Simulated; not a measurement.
# How the field shapes the ³⁹K line of KHCO₃

Kalicinite (KHCO₃), space group P2₁/c, No. 14. The field gradients at the nuclei come from a PBEsol calculation by the program. ³⁹K has spin 3/2. Drawn is its central transition under fast spinning, to second order in the quadrupolar coupling, with 3.3 ppm of broadening; dotted lines mark the isotropic shift.

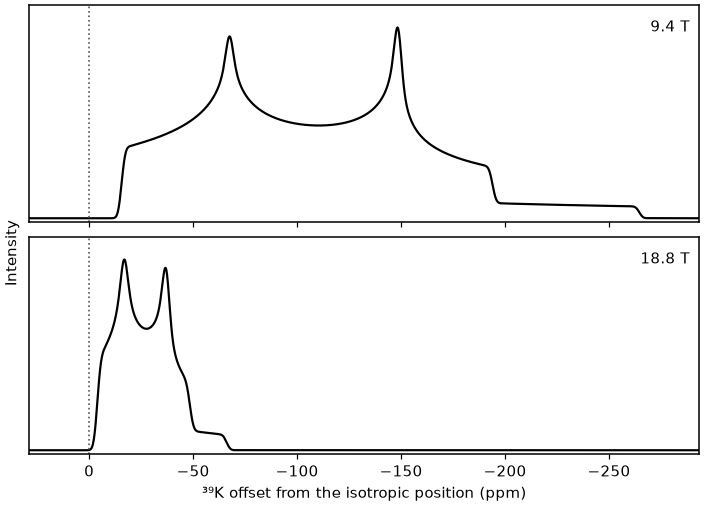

```
site                 neighbours  atoms in the computed cell  C_Q (MHz)     η
   K  eight O at 2.74 to 3.00 Å                           4       1.20  0.35
```

One site gives one such line: its steps and horns come from crystallites in all orientations, not from several sites. The second-order effect pulls the line to the right of its isotropic position, the centre of gravity of K by 108.0 ppm at 9.4 T and by 27.0 ppm at 18.8 T. In ppm it falls with the square of the field, so the line also narrows by the same factor, 4.0.

Run time: 4.9 s on 4 threads of Arm Neoverse V1, shared host (SCF and fields at the nuclei, PBEsol, KHCO3, 24 atoms, k-mesh 5×3×2, cutoff 420 eV).
